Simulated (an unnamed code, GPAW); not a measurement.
**SiS2 (model structure) sheet: optical absorption**

Wanted: the polarisability per area and the absorbance of a SiS2 (model structure) sheet. The structure is a model built here, which may or may not match a known phase. The cell is first relaxed with the unnamed code.

Method: DFT, LDA, plane-wave PAW (GPAW data sets), scalar-relativistic, RPA, optical limit, in GPAW 26.7.0.

## (1) The starting structure

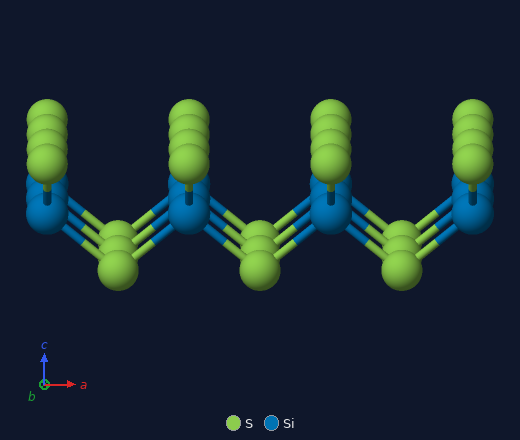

The cell as given, nearly edge on (sulfur green, silicon blue). 3×3×1 cells are drawn. Some periodic images of atoms are drawn too.

The cell holds 3 atoms: 2 S and 1 Si. Its edges and angles: a = 3.402 Å, b = 3.402 Å, c = 29.282 Å, α = 90.0°, β = 90.0°, γ = 90.0°. All Ge replaced by Si in a single layer of GeS2. Vacuum lies along c. The height across the vacuum is the one that the program set for its solve, not the one typed.

## (2) Relaxation

Spectra hang on bond lengths, so the cell is first brought to its minimum.

This step: DFT, LDA, plane-wave PAW, default files, scalar-relativistic, relaxation (unnamed code).

input.yaml reads:

```yaml
crystal:
  lattice:
    - [3.40175097, 0.0, 0.0]
    - [0.0, 3.40175097, 0.0]
    - [0.0, 0.0, 18.80997154]
  atoms:
    - { symbol: S, position: [0.0, 0.0, 0.57286028] }
    - { symbol: S, position: [0.5, 0.5, 0.42713972] }
    - { symbol: Si, position: [0.0, 0.5, 0.5] }
  periodic: [true, true, false]
kpoints:
  mp_grid: { grid: [7, 7, 1] }
scf:
  occupations: { method: fermi_dirac, width: 0.05 }
hamiltonian:
  xc: lda
output:
  forces: true
  stress: true
relax:
  f_tol: 0.02
  max_steps: 50
  cell: {}
```

Started as:

```console
$ dft run input.yaml --threads 1 --pin off --max-ram 4096MiB --backend cpu --events-out ev --progress --plain --runs-dir out
```

Numbers of over 12 decimals in the logs are rounded to 6 here.

The program printed:

```text
Warning: crystal.periodic: the lattice vector that does not repeat stood 0.000° off the slab's normal, 18.810 Å along it as the deck builds it. The run solves the slab on a vector along the normal, 29.282 Å long, with every atom where it was (on the deck's vector they left 16.07 Å outside them, and the widest stretch free of ions among them is 1.37 Å). A fractional position that the run reports is one of the run's ce [...]
crystal.periodic: the lattice vector that does not repeat stood 0.000° off the slab's normal, 18.810 Å along it as the deck builds it. The run solves the slab on a vector along the normal, 29.282 Å long, with every atom where it was (on the deck's vector they left 16.07 Å outside them, and the widest stretch free of ions among them is 1.37 Å). A fractional position that the run reports is one of the run's cell, which [...]
Engine: dft, aarch64-unknown-linux-gnu
Pseudopotentials: kind: paw
Pseudopotential: S, paw, valence charge 6, recommended cutoff 420 eV (normal), S.paw
Pseudopotential: Si, paw, valence charge 4, recommended cutoff 420 eV (normal), Si.paw
Functional definition: SPW92
  exchange = slater_x
  correlation = pw_c
Crystal: 3 atoms, lattice volume = 338.849 Å³
Basis set: ecut = 420 eV, 6613 PW (Γ)
Bands: 12, of which v1, the nominal top of the filled ones, is band 8 counted from 1 (7 counted from 0)
Symmetry: 8 space group operations
Space group: P-4m2 (ITA 115), of the structure as read, at distance tolerance 7.0e-5 Å
k-points: 10 of 49
Non-local potential: S, projectors of the file, l = 0: 2, l = 1: 2, l = 2: 2
Non-local potential: Si, projectors of the file, l = 0: 2, l = 1: 2, l = 2: 2
PAW form: soft (Blöchl's): semilocal exchange-correlation on the pseudo side does not see the compensation charge
PAW frozen core: S, regenerated for the run's functional, and the local potential with it (the file was generated under x = pbe(κ = 0.804, μ = 0.219515), c = pbe(β = 0.066725))
PAW frozen core: Si, regenerated for the run's functional, and the local potential with it (the file was generated under x = pbe(κ = 0.804, μ = 0.219515), c = pbe(β = 0.066725))
PAW one-centre angular grid: S, 110 points (default); XC on 64 Gauss nodes
PAW one-centre angular grid: Si, 110 points (default); XC on 64 Gauss nodes
Initial density: superposition of atomic densities (neutral atoms: chi_scale 0, normalization atom), corrected by the library's trained network
Initial wavefunctions: pseudopotential atomic-orbital guess
Functional: x = slater, c = lda
SCF iter   1: F=—  HF=-2349.311128 eV  |F-HF|=—  |Δ(HF+E_count)|=         —  Δρ=2.26e-3  dr2=1.43e-2  ethr=1.77e-3  ⟨swp⟩=12.0  Hψ=1353  notcnv=0
preconditioner: auto → none  [insulator: Δε(μ)=1.510 eV  Ē_g=10.049 eV  σ=0.050 eV  W_gap=1.00  n_scr=14 (ndim 8)  ℏωp=8.1 eV  f_vac=0.769  D(μ)=0.00/eV (n_scr^D=0)  ε∞_Penn≈1.6]
SCF iter   2: F=—  HF=-2349.307322 eV  |F-HF|=—  |Δ(HF+E_count)|=   3.81e-3  Δρ=1.03e-3  dr2=1.91e-3  ethr=8.96e-5  ⟨swp⟩=2.9  Hψ=323  notcnv=0
SCF iter   3: F=—  HF=-2349.307187 eV  |F-HF|=—  |Δ(HF+E_count)|=   1.35e-4  Δρ=3.42e-4  dr2=5.04e-4  ethr=1.20e-5  ⟨swp⟩=3.0  Hψ=245  notcnv=0
SCF iter   4: F=—  HF=-2349.307193 eV  |F-HF|=—  |Δ(HF+E_count)|=   6.25e-6  Δρ=1.05e-4  dr2=1.25e-4  ethr=3.15e-6  ⟨swp⟩=2.8  Hψ=218  notcnv=0
SCF iter   5: F=—  HF=-2349.307167 eV  |F-HF|=—  |Δ(HF+E_count)|=   2.56e-5  Δρ=3.10e-5  dr2=2.71e-6  ethr=7.84e-7  ⟨swp⟩=2.4  Hψ=188  notcnv=0
SCF iter   6: F=—  HF=-2349.307153 eV  |F-HF|=—  |Δ(HF+E_count)|=   1.43e-5  Δρ=4.95e-6  dr2=1.08e-7  ethr=1.70e-8  ⟨swp⟩=3.2  Hψ=264  notcnv=0
SCF iter   7: F=-2349.307153 eV  HF=-2349.307153 eV  |F-HF|=2.71e-10  |Δ(HF+E_count)|=   4.70e-9  Δρ=1.67e-6  dr2=7.11e-9  ethr=6.25e-10  ⟨swp⟩=6.3  Hψ=522  notcnv=0
SCF 1 converged in 7 iterations: F = -2349.307153 eV  dr2 = 7.11e-9
  greatest PAW one-centre occupation: 0.852 electrons in one spin orbital (limit 2), on the S atom at site 1 (counted from 0), in its partial waves of l = 0
relax step   1: F+E_penalty+E_count = -2349.30715295 eV  Δ(F+E_penalty+E_count) = +0.000e0 eV  max|allowed force component| = 6.641e-1 eV/Å  Δτ_max = 0.0000 Å  P = -2.943 N/m  Ω = 338.849 Å³  fix = [c, alpha, beta]  reactions: c +0.000 N/m  (7 SCF iters, dr2 threshold 1.00e-7 eV, accepted)
Crystal: 3 atoms, lattice volume = 329.139 Å³
Basis set: ecut = 420 eV, 6481 PW (Γ)
Initial density: handed on by an earlier stage of this run
Initial wavefunctions: those handed on with the density
iter 1 solved again at ethr=5.68e-5 eV; its pass at ethr=3.10e-3 eV (dr2=9.09e-3 eV) is discarded
SCF iter   1: F=—  HF=-2349.369358 eV  |F-HF|=—  |Δ(HF+E_count)|=         —  Δρ=1.19e-3  dr2=9.56e-3  ethr=5.68e-5  ⟨swp⟩=2.0  Hψ=1267  notcnv=0
preconditioner: auto → none  [insulator: Δε(μ)=1.555 eV  Ē_g=10.283 eV  σ=0.050 eV  W_gap=1.00  n_scr=14 (ndim 8)  ℏωp=8.2 eV  f_vac=0.767  D(μ)=0.00/eV (n_scr^D=0)  ε∞_Penn≈1.6]
SCF iter   2: F=—  HF=-2349.367051 eV  |F-HF|=—  |Δ(HF+E_count)|=   2.31e-3  Δρ=5.38e-4  dr2=3.23e-3  ethr=5.68e-5  ⟨swp⟩=2.9  Hψ=227  notcnv=0
SCF iter   3: F=—  HF=-2349.366277 eV  |F-HF|=—  |Δ(HF+E_count)|=   7.74e-4  Δρ=2.62e-4  dr2=2.58e-4  ethr=2.02e-5  ⟨swp⟩=2.3  Hψ=186  notcnv=0
SCF iter   4: F=—  HF=-2349.366183 eV  |F-HF|=—  |Δ(HF+E_count)|=   9.43e-5  Δρ=8.16e-5  dr2=1.43e-5  ethr=1.61e-6  ⟨swp⟩=3.3  Hψ=237  notcnv=0
SCF iter   5: F=—  HF=-2349.366180 eV  |F-HF|=—  |Δ(HF+E_count)|=   3.03e-6  Δρ=1.78e-5  dr2=6.45e-7  ethr=8.91e-8  ⟨swp⟩=2.6  Hψ=201  notcnv=0
SCF iter   6: F=-2349.366180 eV  HF=-2349.366180 eV  |F-HF|=4.24e-10  |Δ(HF+E_count)|=   1.00e-8  Δρ=2.50e-6  dr2=1.00e-8  ethr=1.87e-9  ⟨swp⟩=6.3  Hψ=556  notcnv=0
SCF 2 converged in 6 iterations: F = -2349.366180 eV  dr2 = 1.00e-8
relax step   2: F+E_penalty+E_count = -2349.36618010 eV  Δ(F+E_penalty+E_count) = -5.903e-2 eV  max|allowed force component| = 2.421e-1 eV/Å  Δτ_max = 0.0164 Å  P = -1.229 N/m  Ω = 329.139 Å³  energy of the carried Pulay correction = +2.320e-4 eV  fix = [c, alpha, beta]  reactions: c -0.000 N/m  (6 SCF iters, dr2 threshold 3.00e-7 eV, accepted)
Crystal: 3 atoms, lattice volume = 321.459 Å³
Basis set: ecut = 420 eV, 6369 PW (Γ)
iter 1 solved again at ethr=3.06e-5 eV; its pass at ethr=3.10e-3 eV (dr2=4.90e-3 eV) is discarded
SCF iter   1: F=—  HF=-2349.378010 eV  |F-HF|=—  |Δ(HF+E_count)|=         —  Δρ=8.75e-4  dr2=5.08e-3  ethr=3.06e-5  ⟨swp⟩=2.1  Hψ=1245  notcnv=0
preconditioner: auto → none  [insulator: Δε(μ)=1.543 eV  Ē_g=10.404 eV  σ=0.050 eV  W_gap=1.00  n_scr=14 (ndim 8)  ℏωp=8.3 eV  f_vac=0.767  D(μ)=0.00/eV (n_scr^D=0)  ε∞_Penn≈1.6]
SCF iter   2: F=—  HF=-2349.376748 eV  |F-HF|=—  |Δ(HF+E_count)|=   1.26e-3  Δρ=4.04e-4  dr2=1.72e-3  ethr=3.06e-5  ⟨swp⟩=2.2  Hψ=208  notcnv=0
SCF iter   3: F=—  HF=-2349.376338 eV  |F-HF|=—  |Δ(HF+E_count)|=   4.10e-4  Δρ=1.86e-4  dr2=1.43e-4  ethr=1.08e-5  ⟨swp⟩=2.5  Hψ=200  notcnv=0
SCF iter   4: F=—  HF=-2349.376278 eV  |F-HF|=—  |Δ(HF+E_count)|=   5.99e-5  Δρ=5.81e-5  dr2=7.73e-6  ethr=8.96e-7  ⟨swp⟩=2.9  Hψ=230  notcnv=0
SCF iter   5: F=—  HF=-2349.376276 eV  |F-HF|=—  |Δ(HF+E_count)|=   1.72e-6  Δρ=1.35e-5  dr2=3.69e-7  ethr=4.83e-8  ⟨swp⟩=2.6  Hψ=208  notcnv=0
SCF iter   6: F=-2349.376276 eV  HF=-2349.376276 eV  |F-HF|=3.24e-10  |Δ(HF+E_count)|=  6.42e-10  Δρ=1.86e-6  dr2=5.09e-9  ethr=1.87e-9  ⟨swp⟩=6.0  Hψ=547  notcnv=0
SCF 3 converged in 6 iterations: F = -2349.376276 eV  dr2 = 5.09e-9
  greatest PAW one-centre occupation: 0.853 electrons in one spin orbital (limit 2), on the S atom at site 1 (counted from 0), in its partial waves of l = 0
relax step   3: F+E_penalty+E_count = -2349.37627630 eV  Δ(F+E_penalty+E_count) = -1.010e-2 eV  max|allowed force component| = 7.742e-3 eV/Å  Δτ_max = 0.0051 Å  P = +0.197 N/m  Ω = 321.459 Å³  energy of the carried Pulay correction = +4.203e-4 eV  fix = [c, alpha, beta]  reactions: c +0.000 N/m  (6 SCF iters, dr2 threshold 3.00e-7 eV, accepted)
[...]
relax step   4: F+E_penalty+E_count = -2349.37646396 eV  Δ(F+E_penalty+E_count) = -1.877e-4 eV  max|allowed force component| = 1.523e-2 eV/Å  Δτ_max = 0.0026 Å  P = -0.018 N/m  Ω = 322.957 Å³  energy of the carried Pulay correction = +3.833e-4 eV  fix = [c, alpha, beta]  reactions: c -0.000 N/m  (5 SCF iters, dr2 threshold 5.97e-8 eV, accepted)
Initial wavefunctions: pseudopotential atomic-orbital guess (no wavefunctions were taken with the density)
iter 1 solved again at ethr=1.25e-6 eV; its pass at ethr=3.10e-3 eV (dr2=2.00e-4 eV) is discarded
SCF iter   1: F=—  HF=-2349.376167 eV  |F-HF|=—  |Δ(HF+E_count)|=         —  Δρ=1.53e-5  dr2=9.26e-8  ethr=1.25e-6  ⟨swp⟩=4.3  Hψ=1868  notcnv=0
eigensolver tolerance schedule: the retry pair's looser diagonalisation over-reported the residual by 2162.76 of it (diagonalisation noise at 6.92 of the residual, at the tolerance the schedule requests for it); recorded, not acted on — ethr = c·dr2/N_el stays at c = 1.0e-1
preconditioner: auto → none  [insulator: Δε(μ)=1.556 eV  Ē_g=10.383 eV  σ=0.050 eV  W_gap=1.00  n_scr=14 (ndim 8)  ℏωp=8.3 eV  f_vac=0.768  D(μ)=0.00/eV (n_scr^D=0)  ε∞_Penn≈1.6]
SCF iter   2: F=—  HF=-2349.376153 eV  |F-HF|=—  |Δ(HF+E_count)|=   1.37e-5  Δρ=8.04e-6  dr2=3.90e-8  ethr=5.79e-10  ⟨swp⟩=4.9  Hψ=383  notcnv=0
SCF iter   3: F=—  HF=-2349.376153 eV  |F-HF|=—  |Δ(HF+E_count)|=   3.36e-8  Δρ=3.44e-6  dr2=1.87e-8  ethr=2.44e-10  ⟨swp⟩=2.1  Hψ=176  notcnv=0
SCF iter   4: F=—  HF=-2349.376153 eV  |F-HF|=—  |Δ(HF+E_count)|=   3.87e-9  Δρ=4.00e-7  dr2=4.74e-10  ethr=1.17e-10  ⟨swp⟩=2.8  Hψ=221  notcnv=0
SCF iter   5: F=—  HF=-2349.376153 eV  |F-HF|=—  |Δ(HF+E_count)|=  6.41e-11  Δρ=1.30e-7  dr2=8.29e-11  ethr=2.96e-12  ⟨swp⟩=2.4  Hψ=213  notcnv=0
SCF iter   6: F=-2349.376153 eV  HF=-2349.376153 eV  |F-HF|=2.73e-12  |Δ(HF+E_count)|=  3.73e-11  Δρ=3.32e-8  dr2=4.05e-12  ethr=1.00e-12  ⟨swp⟩=9.0  Hψ=762  notcnv=0
SCF 5 converged in 6 iterations: F = -2349.376153 eV  dr2 = 4.05e-12
relax step   5: F+E_penalty+E_count = -2349.37615344 eV  Δ(F+E_penalty+E_count) = +3.105e-4 eV  max|allowed force component| = 1.527e-2 eV/Å  Δτ_max = 0.0000 Å  P = -0.021 N/m  Ω = 322.957 Å³  fix = [c, alpha, beta]  reactions: c -0.000 N/m  stress off target by 2.13e-2 N/m on what of the cell is left free  SCF on the basis re-selected at this cell (its energy is not comparable with the rows above)  (6 SCF iters)
basis re-selected at this cell: Δ(F+E_penalty+E_count) = +3.105e-4 eV, ΔP = -0.004 N/m vs the last step (what re-selecting the basis moved, of the pressure what is left beyond the Pulay correction that the steps carried, after the strain that the cell walked since its last selection, with what the two solves' SCF thresholds leave and, on support functions, any second-order correction that the steps lacked; it is no m [...]
SCF converged after 6 iterations
Free energy (F): -2349.376153 eV
Harris-Foulkes:  -2349.376153 eV  (|F-HF|=2.73e-12)
Internal energy: -2349.376153 eV  (E = F + TS)
E sigma→0 (E₀):  -2349.376153 eV
Entropy (-TS):   -0.000000 eV (-0.000 meV/atom)
Fermi energy:    -4.858008 eV
--- Per-component energies (eV) ---
  E_band       = -189.744078
  E_kinetic    = 258.263019
  E_local      = -12547.499436  (includes V_loc(G=0)·N_el)
  E_nonlocal   = 84.931576
  E_hartree    = 6125.994150
  E_xc         = -247.922869
  E_vxc        = -223.433604  (∫ρ·V_xc dr)
  E_paw        = -1623.812745  (= ΣΔE_a)
  E_vpaw       = -13.993934  (= ΣTr[D̂ρ^β])
  E_aug_tail   = 0.000008  (compensation charges beyond the density's cutoff)
  E_ewald      = 5600.279419
  E_core_change = 0.390726  (= ΣΔE_core)
  E_smearing   = -0.000000  (= −TS)
  E_closure    = -0.000000  (closes the sum)
  Σ components = -2349.376153   (vs F -2349.376153, Δ=0.00e0)
--- Forces (eV/Å), atoms counted from 1 ---
  atom   1  S      0.00000000     0.00000000     0.01526927
  atom   2  S     -0.00000000     0.00000000    -0.01526927
  atom   3  Si    -0.00000000     0.00000000     0.00000000
  max |Σ_I F_I| component: 6.62e-23 eV/Å
--- 2D stress c σ (N/m, compression-positive) ---
       -0.021293       0.000000       0.000000
        0.000000      -0.021293       0.000000
        0.000000       0.000000      -0.000000
  P = ½ c Tr σ = -0.0213 N/m
--- Relaxed structure (4 steps of the walk, 4 accepted, 1 SCFs on fresh bases) ---
  F+E_penalty+E_count = -2349.37615344 eV   max|allowed force component| = 1.527e-2 eV/Å   (the final SCF, on the basis selected at the relaxed cell)
  cell:  # Å, volume = 322.9574 Å³
    - [3.321026, 0, 0]
    - [0, 3.321026, 0.0]
    - [0, 0.0, 29.281999]
  atoms:
    - { symbol: S, position: [0, 0, 0.367166] }
    - { symbol: S, position: [0.5, 0.5, 0.275207] }
    - { symbol: Si, position: [0, 0.5, 0.321187] }
```

It took 13 s on 1 thread of Arm Neoverse V2, shared host; peak memory 0.36 GiB.

With the open boundary the program solves in a cell lengthened to 29.3 Å along the normal; volumes below are of that cell.

Relaxation path:

| step | energy less that of the first step (eV) | largest force component (eV/Å) | volume (Å³) |
| --- | --- | --- | --- |
| 1 | 0.0000 | 0.6641 | 338.85 |
| 2 | -0.0590 | 0.2421 | 329.14 |
| 3 | -0.0691 | 0.0077 | 321.46 |
| 4 | -0.0693 | 0.0152 | 322.96 |
| 5* | -0.0690 | 0.0153 | 322.96 |

Relaxation steps marked * repeat the geometry before them on a plane-wave basis chosen anew for their cell, so energy and pressure can jump there.

The run keeps the 8 symmetry operations that it works with, so distortions that break them were not tested.

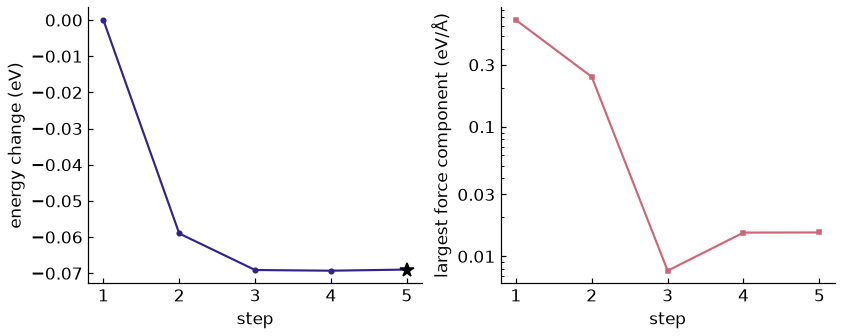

Energy and largest force along the relaxation. Stars mark steps on a basis chosen anew.

| cell as run | before | after | change |
| --- | --- | --- | --- |
| a (Å) | 3.402 | 3.321 | -2.4 % |
| b (Å) | 3.402 | 3.321 | -2.4 % |

The atoms that moved most (Å, along periodic axes as changes of fractional coordinates times the final cell, across vacuum about the mean position):

| atom | dx | dy | dz | length |
| --- | --- | --- | --- | --- |
| S1 | 0.000 | 0.000 | -0.024 | 0.024 |
| S2 | 0.000 | 0.000 | 0.024 | 0.024 |

The relaxed structure:

```xyz
3
Lattice="3.3210 0.0000 0.0000 0.0000 3.3210 0.0000 0.0000 0.0000 29.2820" Properties=species:S:1:pos:R:3
S     0.0000    0.0000   10.7514
S     1.6605    1.6605    8.0586
Si    0.0000    1.6605    9.4050
```

The relaxation ends with a largest force component of 0.015 eV/Å.

(Part 1 of 2 ends here.)

[Machine, clock and banner lines and Python warnings are left out of the logs.]

[Logs are printed without paths, hosts, clocks, repeated set-up lines and the standing remarks that a program may print on its own settings, such as how far it seeks lower states.]

[Hosts, paths, dates, database ids (printed as entryN), source tags and the programs' standing remarks are cut or masked in the printed files.]
